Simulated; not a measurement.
# NaCl (Pm-3m): relaxing the cell for a phonon run

Aim: bring NaCl (Pm-3m) to small forces and stress, as phonons need.

Method: DFT PBEsol, scalar-relativistic, plane waves, PAW; PAW set soft_1.

### 1. The structure

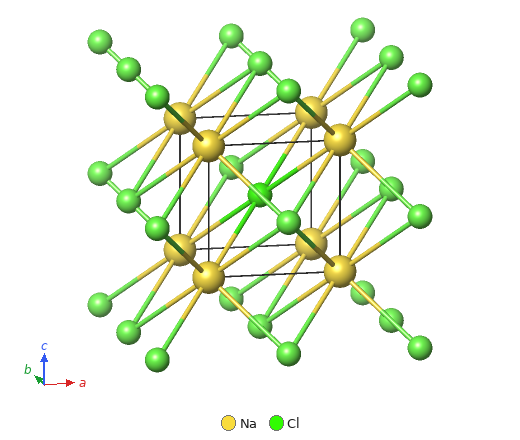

Start, viewed slightly off an axis; sodium yellow, chlorine green. Some periodic images of atoms are drawn too.

Structure file:

```cif
data_structure
_symmetry_space_group_name_H-M 'Pm-3m'
_symmetry_Int_Tables_number 221
_cell_length_a 3.5022
_cell_length_b 3.5022
_cell_length_c 3.5022
_cell_angle_alpha 90.000
_cell_angle_beta 90.000
_cell_angle_gamma 90.000
_cell_volume 42.96
loop_
_atom_site_label
_atom_site_type_symbol
_atom_site_symmetry_multiplicity
_atom_site_Wyckoff_symbol
_atom_site_fract_x
_atom_site_fract_y
_atom_site_fract_z
_atom_site_occupancy
Na1 Na 1 a 0.00000 0.00000 0.00000 1
Cl1 Cl 1 b 0.50000 0.50000 0.50000 1
```

### 2. Probe on a coarse mesh

A quick single point on a coarse mesh tells whether the cell has a gap and how far it is from rest, which sets the k mesh and smearing that follow.

Contents of input.yaml:

```yaml
crystal:
  lattice:
    - [3.50219, 0.0, 0.0]
    - [0.0, 3.50219, 0.0]
    - [0.0, 0.0, 3.50219]
  atoms:
    - { symbol: Na, position: [0.0, 0.0, 0.0] }
    - { symbol: Cl, position: [0.5, 0.5, 0.5] }
kpoints:
  mp_grid: { grid: [6, 6, 6] }
hamiltonian:
  xc: pbesol
  pseudopotentials: { kind: paw, paw: { folder: soft_1 }, xc_functional: pbe }
scf:
  occupations: { method: gaussian, width: 0.1 }
output:
  forces: true
  stress: true
  eigenvalues: true
```

Command:

```sh
dft run input.yaml --threads 4 --pin off --max-ram 10240MiB --backend cpu --events-out ev --progress --plain --runs-dir out
```

Numbers of over 12 decimals in the logs are rounded to 6 here.

What it wrote:

```text
Engine: dft, aarch64-unknown-linux-gnu
Pseudopotentials: kind: paw
Pseudopotential: Na, paw, valence charge 9, recommended cutoff 420 eV (normal), soft_1/Na.paw
Pseudopotential: Cl, paw, valence charge 7, recommended cutoff 420 eV (normal), soft_1/Cl.paw
Functional definition: PBEsol
  exchange = pbesol_x
  correlation = pbesol_c
Crystal: 2 atoms, lattice volume = 42.956 Å³
[...]
--- Band table (eV; the first three rows and the last of 20) ---
  k-point 0: bands = [... 4 lower, -11.1433, 1.7246, 1.7246, 1.7246, 6.0656, 10.5714, 10.5714, 17.7240]
  k-point 1: bands = [... 4 lower, -11.0578, 0.9123, 1.7819, 1.7819, 6.7998, 10.8712, 11.1155, 15.8566]
  k-point 2: bands = [... 4 lower, -10.8768, -0.2798, 1.9014, 1.9014, 8.0696, 11.3466, 11.7103, 14.3937]
  k-point 19: bands = [... 4 lower, -10.2334, 0.3460, 0.3460, 0.3460, 9.1588, 9.1588, 9.1588, 13.9090]
[key lines of the parts left out:]
SCF converged after 7 iterations
Free energy (F): -2540.009858 eV
Fermi energy:    4.146505 eV
P = ⅓ Tr σ = -1.2168 GPa (-12.168 kbar)
```

Wall time 1 s (4 threads of Arm Neoverse V2, shared host); peak memory 0.37 GiB.

A gap read on the k-mesh alone can miss the band edges.

Numbers from this step:

```
pressure           : -1.217 GPa
gap on the k-mesh  : 3.841 eV
volume per atom    : 21.48 Å³
direct gap on mesh : 4.341 eV
```

The coarse mesh shows a gap of 3.84 eV and a pressure of -1.2 GPa.

### 3. Relaxation

Harmonic phonons are second derivatives at a point where the forces vanish, and they are wanted at zero stress, so atoms and cell are relaxed first.

input.yaml: that of step 2 with these lines changed.

```diff
@@ -14,3 +14,3 @@
 scf:
-  occupations: { method: gaussian, width: 0.1 }
+  occupations: { method: gaussian, width: 0.02 }
 output:
@@ -19 +19,6 @@
   eigenvalues: true
+relax:
+  adjacent_minimum: "off"
+  f_tol: 0.005
+  max_steps: 80
+  cell: { stress_tol: 0.05 }
```

What it wrote:

```text
[...]
Crystal: 2 atoms, lattice volume = 42.956 Å³
Basis set: ecut = 420 eV, 847 PW (Γ), exchange–correlation on 48×48×48 points (8 copies of the dense FFT grid, shifted against one another)
Bands: 12, of which v1, the nominal top of the filled ones, is band 8 counted from 1 (7 counted from 0)
Symmetry: 48 space group operations
[...]
k-points: 20 of 216
[...]
SCF iter   1: F=—  HF=-2540.994948 eV  |F-HF|=—  |Δ(HF+E_count)|=         —  Δρ=7.47e-2  dr2=2.07e0  ethr=3.10e-3  ⟨swp⟩=6.2  Hψ=1618  notcnv=0
[...]
SCF iter   7: F=-2540.009858 eV  HF=-2540.009858 eV  |F-HF|=2.85e-9  |Δ(HF+E_count)|=   5.77e-8  Δρ=2.92e-6  dr2=9.91e-10  ethr=6.25e-10  ⟨swp⟩=6.6  Hψ=1268  notcnv=0
SCF 1 converged in 7 iterations: F = -2540.009858 eV  dr2 = 9.91e-10
[...]
relax step   1: F+E_penalty+E_count = -2540.00985755 eV  Δ(F+E_penalty+E_count) = +0.000e0 eV  max|allowed force component| = 2.165e-30 eV/Å  Δτ_max = 0.0000 Å  P = -1.217 GPa  Ω = 42.956 Å³  (7 SCF iters, dr2 threshold 1.00e-7 eV, accepted)
Crystal: 2 atoms, lattice volume = 41.812 Å³
Basis set: ecut = 420 eV, 799 PW (Γ), exchange–correlation on 48×48×48 points (8 copies of the dense FFT grid, shifted against one another)
[...]
iter 1 solved again at ethr=5.73e-6 eV; its pass at ethr=3.10e-3 eV (dr2=9.17e-4 eV) is discarded
[...]
SCF iter   5: F=-2540.016293 eV  HF=-2540.016293 eV  |F-HF|=1.37e-8  |Δ(HF+E_count)|=   7.62e-9  Δρ=6.09e-6  dr2=1.23e-8  ethr=1.25e-9  ⟨swp⟩=5.6  Hψ=1138  notcnv=0
SCF 2 converged in 5 iterations: F = -2540.016293 eV  dr2 = 1.23e-8
relax step   2: F+E_penalty+E_count = -2540.01629275 eV  Δ(F+E_penalty+E_count) = -6.435e-3 eV  max|allowed force component| = 2.465e-30 eV/Å  Δτ_max = 0.0000 Å  P = -0.559 GPa  Ω = 41.812 Å³  energy of the carried Pulay correction = +3.256e-5 eV  (5 SCF iters, dr2 threshold 2.00e-7 eV, accepted)
Crystal: 2 atoms, lattice volume = 40.885 Å³
[...]
SCF iter   5: F=-2540.017814 eV  HF=-2540.017814 eV  |F-HF|=9.04e-9  |Δ(HF+E_count)|=   3.61e-9  Δρ=5.03e-6  dr2=8.16e-9  ethr=1.25e-9  ⟨swp⟩=5.3  Hψ=1101  notcnv=0
SCF 3 converged in 5 iterations: F = -2540.017814 eV  dr2 = 8.16e-9
relax step   3: F+E_penalty+E_count = -2540.01781423 eV  Δ(F+E_penalty+E_count) = -1.521e-3 eV  max|allowed force component| = 8.382e-31 eV/Å  Δτ_max = 0.0000 Å  P = +0.055 GPa  Ω = 40.885 Å³  energy of the carried Pulay correction = +5.957e-5 eV  (5 SCF iters, dr2 threshold 2.00e-7 eV, accepted)
[...]
relax step   4: F+E_penalty+E_count = -2540.01782543 eV  Δ(F+E_penalty+E_count) = -1.121e-5 eV  max|allowed force component| = 8.135e-31 eV/Å  Δτ_max = 0.0000 Å  P = -0.002 GPa  Ω = 40.967 Å³  energy of the carried Pulay correction = +5.716e-5 eV  (4 SCF iters, dr2 threshold 7.68e-9 eV, accepted)
[...]
SCF iter   1: F=—  HF=-2540.017777 eV  |F-HF|=—  |Δ(HF+E_count)|=         —  Δρ=2.21e-5  dr2=2.99e-8  ethr=4.30e-6  ⟨swp⟩=2.3  Hψ=2213  notcnv=0
eigensolver tolerance schedule: the retry pair's looser diagonalisation over-reported the residual by 23035.96 of it (diagonalisation noise at an unbounded share of the residual, at the tolerance the schedule requests for it); recorded, not acted on — ethr = c·dr2/N_el stays at c = 1.0e-1
[...]
SCF iter   2: F=—  HF=-2540.017772 eV  |F-HF|=—  |Δ(HF+E_count)|=   4.92e-6  Δρ=1.37e-5  dr2=2.50e-8  ethr=1.87e-10  ⟨swp⟩=3.9  Hψ=519  notcnv=0
[...]
SCF iter   6: F=-2540.017772 eV  HF=-2540.017772 eV  |F-HF|=6.37e-12  |Δ(HF+E_count)|=  1.41e-11  Δρ=1.94e-7  dr2=1.10e-11  ethr=1.00e-12  ⟨swp⟩=5.9  Hψ=885  notcnv=0
SCF 5 converged in 6 iterations: F = -2540.017772 eV  dr2 = 1.10e-11
relax step   5: F+E_penalty+E_count = -2540.01777249 eV  Δ(F+E_penalty+E_count) = +5.295e-5 eV  max|allowed force component| = 4.396e-31 eV/Å  Δτ_max = 0.0000 Å  P = -0.002 GPa  Ω = 40.967 Å³  stress off target by 2.43e-3 GPa  SCF on the basis re-selected at this cell (its energy is not comparable with the rows above)  (6 SCF iters)
basis re-selected at this cell: Δ(F+E_penalty+E_count) = +5.295e-5 eV, ΔP = -0.000 GPa vs the last step (what re-selecting the basis moved, of the pressure what is left beyond the Pulay correction that the steps carried, after the strain that the cell walked since its last selection, with what the two solves' SCF thresholds leave and, on support functions, any second-order correction that the steps lacked; it is no m [...]
SCF converged after 6 iterations
Free energy (F): -2540.017772 eV
[...]
Internal energy: -2540.017772 eV  (E = F + TS)
E sigma→0 (E₀):  -2540.017772 eV
Fermi energy:    4.650244 eV
[...]
--- Stress (GPa, compression-positive) ---
       -0.002427      -0.000000       0.000000
       -0.000000      -0.002427       0.000000
        0.000000       0.000000      -0.002427
  P = ⅓ Tr σ = -0.0024 GPa (-0.024 kbar)
--- Band table (eV; the first three rows and the last of 20) ---
  k-point 0: bands = [... 4 lower, -10.8872, 2.1117, 2.1117, 2.1117, 6.6480, 10.9387, 10.9387, 18.2948]
  k-point 1: bands = [... 4 lower, -10.7905, 1.2401, 2.1729, 2.1729, 7.4025, 11.2465, 11.5724, 16.4705]
  k-point 2: bands = [... 4 lower, -10.5847, -0.0356, 2.3007, 2.3007, 8.6728, 12.0058, 12.1044, 14.9443]
  k-point 19: bands = [... 4 lower, -9.8596, 0.6229, 0.6229, 0.6229, 9.5763, 9.5763, 9.5763, 14.7057]
--- Relaxed structure (4 steps of the walk, 4 accepted, 1 SCFs on fresh bases) ---
  F+E_penalty+E_count = -2540.01777249 eV   max|allowed force component| = 4.396e-31 eV/Å   (the final SCF, on the basis selected at the relaxed cell)
  cell:  # Å, volume = 40.9672 Å³
    - [3.447298, 0, 0]
    - [0, 3.447298, 0]
    - [0, 0, 3.447298]
  atoms:
    - { symbol: Na, position: [0, 0, 0] }
    - { symbol: Cl, position: [0.5, 0.5, 0.5] }
```

Wall time 1.2 s (4 threads); peak memory 0.39 GiB.

Relaxation path:

| step | energy less that of the first step (eV) | largest force component (eV/Å) | pressure (GPa) | volume (Å³) |
| --- | --- | --- | --- | --- |
| 1 | 0.0000 | 0.0000 | -1.22 | 42.96 |
| 2 | -0.0064 | 0.0000 | -0.56 | 41.81 |
| 3 | -0.0080 | 0.0000 | 0.06 | 40.89 |
| 4 | -0.0080 | 0.0000 | 0.00 | 40.97 |
| 5* | -0.0079 | 0.0000 | 0.00 | 40.97 |

Relaxation steps marked * repeat the geometry before them on a plane-wave basis chosen anew for their cell, so energy and pressure can jump there.

The run keeps the 48 symmetry operations that it works with, so distortions that break them were not tested.

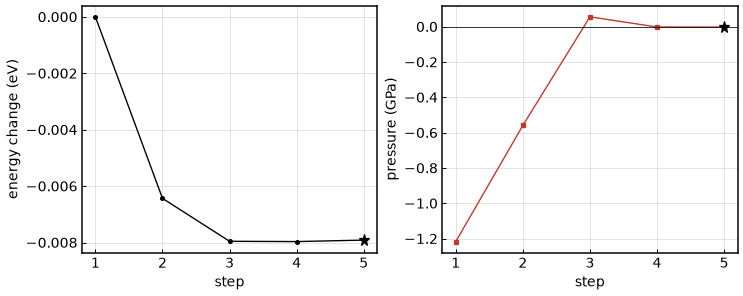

Energy and pressure along the relaxation. Stars mark steps on a basis chosen anew.

```
conventional cell, symmetrised  before  after  change
                         a (Å)   3.502  3.447  -1.6 %
                         b (Å)   3.502  3.447  -1.6 %
                         c (Å)   3.502  3.447  -1.6 %
              volume (Å³/atom)   21.48  20.48  -4.6 %
```

Final coordinates:

```cif
data_structure
_symmetry_space_group_name_H-M 'P 1'
_symmetry_Int_Tables_number 1
_cell_length_a 3.4473
_cell_length_b 3.4473
_cell_length_c 3.4473
_cell_angle_alpha 90.000
_cell_angle_beta 90.000
_cell_angle_gamma 90.000
_cell_volume 40.97
loop_
_atom_site_label
_atom_site_type_symbol
_atom_site_fract_x
_atom_site_fract_y
_atom_site_fract_z
_atom_site_occupancy
Na1 Na 0.00000 0.00000 0.00000 1
Cl2 Cl 0.50000 0.50000 0.50000 1
```

Numbers from this step:

```
pressure           : -0.002427 GPa
gap on the k-mesh  : 3.996 eV
volume per atom    : 20.48 Å³
direct gap on mesh : 4.536 eV
```

In this step the volume went from 21.48 to 20.48 Å³/atom.

### 4. Relaxing to small forces for the phonons

Phonons need a cell at rest on their own settings, so the relaxation is repeated with tight tolerances on forces and stress, using the mesh and the filling of the phonon run that follows.

Contents of input.yaml:

```yaml
crystal:
  lattice:
    - [3.4472981023, 0.0, 0.0]
    - [0.0, 3.4472981023, 0.0]
    - [0.0, 0.0, 3.4472981023]
  atoms:
    - { symbol: Na, position: [0.0, 0.0, 0.0] }
    - { symbol: Cl, position: [0.5, 0.5, 0.5] }
kpoints:
  mp_grid: { grid: [8, 8, 8] }
hamiltonian:
  xc: pbesol
  pseudopotentials: { kind: paw, paw: { folder: soft_1 }, xc_functional: pbe }
scf:
  occupations: { method: fixed }
output:
  forces: true
  stress: true
  eigenvalues: true
  write_density: true
  write_potential: true
  elf: true
  volumetric_format: npy
relax:
  adjacent_minimum: "off"
  f_tol: 0.001
  max_steps: 60
  cell: { stress_tol: 0.01 }
```

What it wrote:

```text
[...]
Crystal: 2 atoms, lattice volume = 40.967 Å³
Basis set: ecut = 420 eV, 799 PW (Γ), exchange–correlation on 48×48×48 points (8 copies of the dense FFT grid, shifted against one another)
Bands: 12, of which v1, the nominal top of the filled ones, is band 8 counted from 1 (7 counted from 0)
Symmetry: 48 space group operations
[...]
k-points: 35 of 512
[...]
k-point 34: bands = [... 4 lower, -9.8604, 0.6223, 0.6223, 0.6223, 9.5761, 9.5761, 9.5761, 14.7057]
--- Relaxed structure (1 steps of the walk, 1 accepted, 1 SCFs on fresh bases) ---
[...]
cell:  # Å, volume = 40.9672 Å³
    - [3.4472981023, 0.0, 0.0]
    - [0.0, 3.4472981023, 0.0]
    - [0.0, 0.0, 3.4472981023]
  atoms:
    - { symbol: Na, position: [0.0, 0.0, 0.0] }
    - { symbol: Cl, position: [0.5, 0.5, 0.5] }
[key lines of the parts left out:]
SCF converged after 8 iterations
Free energy (F): -2540.018189 eV
Fermi energy:    2.651647 eV
P = ⅓ Tr σ = -0.0088 GPa (-0.088 kbar)
```

Elapsed: 0.82 s, on 4 threads; peak memory 0.39 GiB; 2.6 s of CPU time.

Little changed from the start: no atom moved by 0.005 Å and no cell edge by 0.1 %.

Numbers from this step:

```yaml
pressure: -0.008770 GPa
direct_gap_on_mesh: 4.537 eV
```

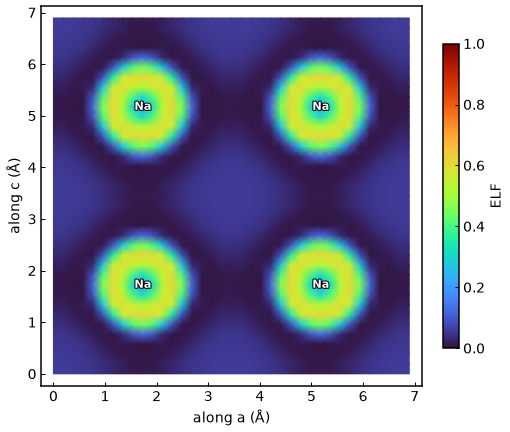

ELF in the ac plane at fractional y = 0.000, with atoms of Na within 0.2 Å of it. It is the smooth field of the valence electrons, not physical close to the nuclei. The map starts off the cell's origin, so that atoms lie inside it.

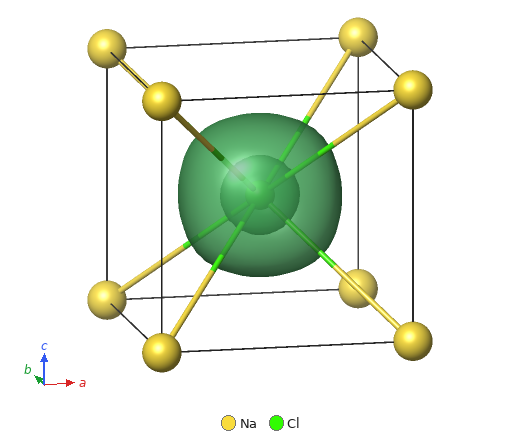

Surface of ELF = 0.79.

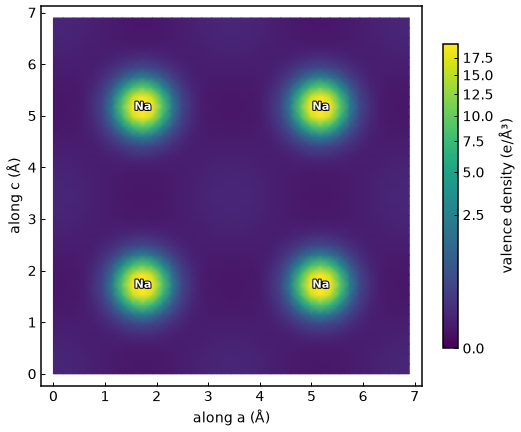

Valence density in the ac plane at fractional y = 0.000, with atoms of Na within 0.2 Å of it. It is the smooth field of the valence electrons, not physical close to the nuclei. The map starts off the cell's origin, so that atoms lie inside it. The colour scale is stretched toward low values.

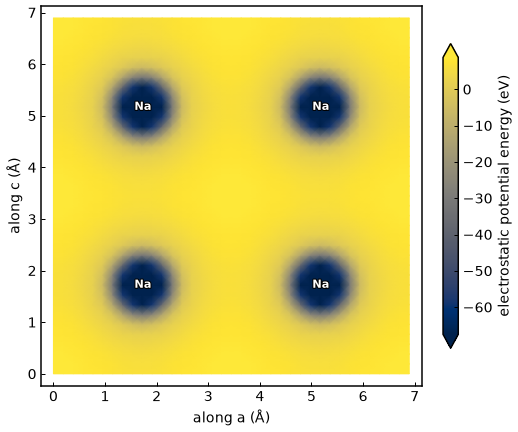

Electrostatic potential energy in the ac plane at fractional y = 0.000, with atoms of Na within 0.2 Å of it. With pseudopotentials it is smooth inside the atoms' cores, unlike the true potential. The map starts off the cell's origin, so that atoms lie inside it.

The forces vanish by symmetry and the pressure is -0.009 GPa, within the tolerances set. The cell now holds 20.48 Å³/atom.

### 5. Summary of results

| Property | Result |
| --- | --- |
| space group after relaxation (within 0.01 Å) | Pm-3m |
| lattice constant a | 3.447 Å |
| lattice constant b | 3.447 Å |
| lattice constant c | 3.447 Å |
| volume per atom | 20.5 Å³ |
| gap on the k-mesh | 4.00 eV |

What this shows: The forces vanish by symmetry and the pressure is -0.009 GPa, within the tolerances set. The cell now holds 20.48 Å³/atom. The relaxation keeps the symmetry of its start, so it says nothing on stability against lower symmetry. The PAW files were made for PBE and serve the other functionals too.

[Logs are printed without paths, hosts, clocks, repeated set-up lines and the standing remarks that a program may print on its own settings, such as how far it seeks lower states.]

[Hosts, paths, dates, database ids (printed as entryN), source tags and the programs' standing remarks are cut or masked in the printed files.]
